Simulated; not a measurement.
**SnH− (triplet): inputs that go wrong at distance Sn1–H2 = 6.210 Å**

2 inputs are run for SnH− (triplet) as typed; the log has to tell whether the result can be used and what must change.

Program: an electronic-structure code, Gaussian basis. Level of theory: the settings change from run to run. These are calculated values, not measurements.

26 further runs of the same task are left out: 20 that didn't finish, 6 set aside as unsound or not needed.

## (1) The system

The geometry derives from a PBE0/def2-TZVPD stationary point (not a proven minimum). One bond is set to the value named and the two fragments are kept rigid. No spin-orbit coupling is included. Elements past krypton take def2 core potentials.

2 atoms, charge -1, spin multiplicity 3.

Atoms are counted from 1 here; the program's logs count them from 0.

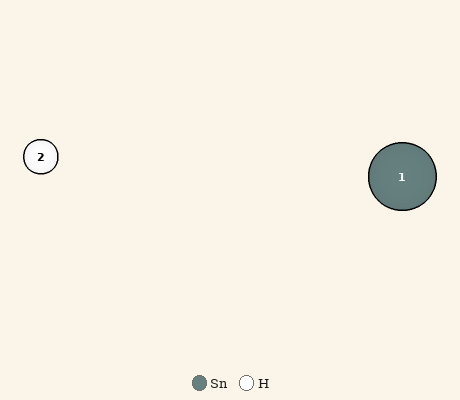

The geometry (tin teal, hydrogen white); atoms are numbered from 1 in the order of the file.

## (2) Input 1

in.yaml reads:

```yaml
crystal:
  periodic: [false, false, false]
  atoms:
    - {symbol: Sn, position_ang: [0.000000, 0.000000, 0.000000]}
    - {symbol: H, position_ang: [0.000000, 0.000000, 6.210000]}
basis:
  gaussian: {orbitals: def2-SVPD}
total_charge: -1
magnetization: {spin_polarized: false, initial_magnetization: 2}
correlation: {method: mp2, frozen_orbitals: {Sn: 20}}
scf: {lower_state_search: full}
```

The run is started by

```sh
$ dft run in.yaml --threads 1 --pin off --events-out ev --progress --plain --max-ram 2393MiB
```

The program printed:

```text
Functional definition: HF
  name "HF"
  cite "Fock, Z. Phys. 61, 126 (1930) doi:10.1007/BF01340294"
  parent pbe
  exchange = exact_x
  correlation = 0
Error: "frozen_orbitals" has no count for H
```

It took 0.15 s on 1 thread of AMD EPYC, shared host.

What is wrong: The run was refused. The frozen-orbital counts are incomplete or too large. To mend it, leave frozen_orbitals out, or give each element a count that its core has.

## (3) Input 2

in.yaml reads:

```yaml
crystal:
  periodic: [false, false, false]
  atoms:
    - {symbol: Sn, position_ang: [0.000000, 0.000000, 0.000000]}
    - {symbol: H, position_ang: [0.000000, 0.000000, 6.210000]}
basis:
  gaussian: {orbitals: def2-SVP}
total_charge: -1
magnetization: {spin_polarized: true, initial_magnetization: 2}
hamiltonian: {xc: hf}
frozen_core: true
output: {orbitals: {seedname: orbitals}}
```

The command is unchanged.

The program printed:

```text
Error: YAML parse error: error: line 11 column 1: unknown field `frozen_core`, expected one of crystal, accuracy, basis, kpoints, hamiltonian, magnetization, projection, total_charge, correlation, batch, efield, external_charges, scf, relax, neb, saddle, md, ramp, phonons, dielectric, real_time, elastic, magnetic_configurations, gw, evaluate, workflow, output, checkpoint, execution
  --> <input>:11:1
   |
 9 | magnetization: {spin_polarized: true, initial_magnetization: 2}
10 | hamiltonian: {xc: hf}
11 | frozen_core: true
   | ^ unknown field `frozen_core`, expected one of crystal, accuracy, basis, kpoints, hamiltonian, magnetization, projection, total_charge, correlation, batch, efield, external_charges, scf, relax, neb, saddle, md, ramp, phonons, dielectric, real_time, elastic, magnetic_configurations, gw, evaluate, workflow, output, checkpoint, execution
12 | output: {orbitals: {seedname: orbitals}}
   |
```

Run time: 0.07 s. Hardware: 1 thread of AMD EPYC, shared host.

**Diagnosis.** The run was refused. The input holds a key that the program doesn't read here. Cure: remove it or spell it as the reference does.

## (4) Summary

| input | level | ended | cause | time |
| --- | --- | --- | --- | --- |
| 1 | MP2 on ROHF/def2-SVPD | refused | the frozen-orbital counts are incomplete or too large | 0.15 s |
| 2 | HF/def2-SVP | refused | the input holds a key that the program doesn't read here | 0.07 s |

2 refused.
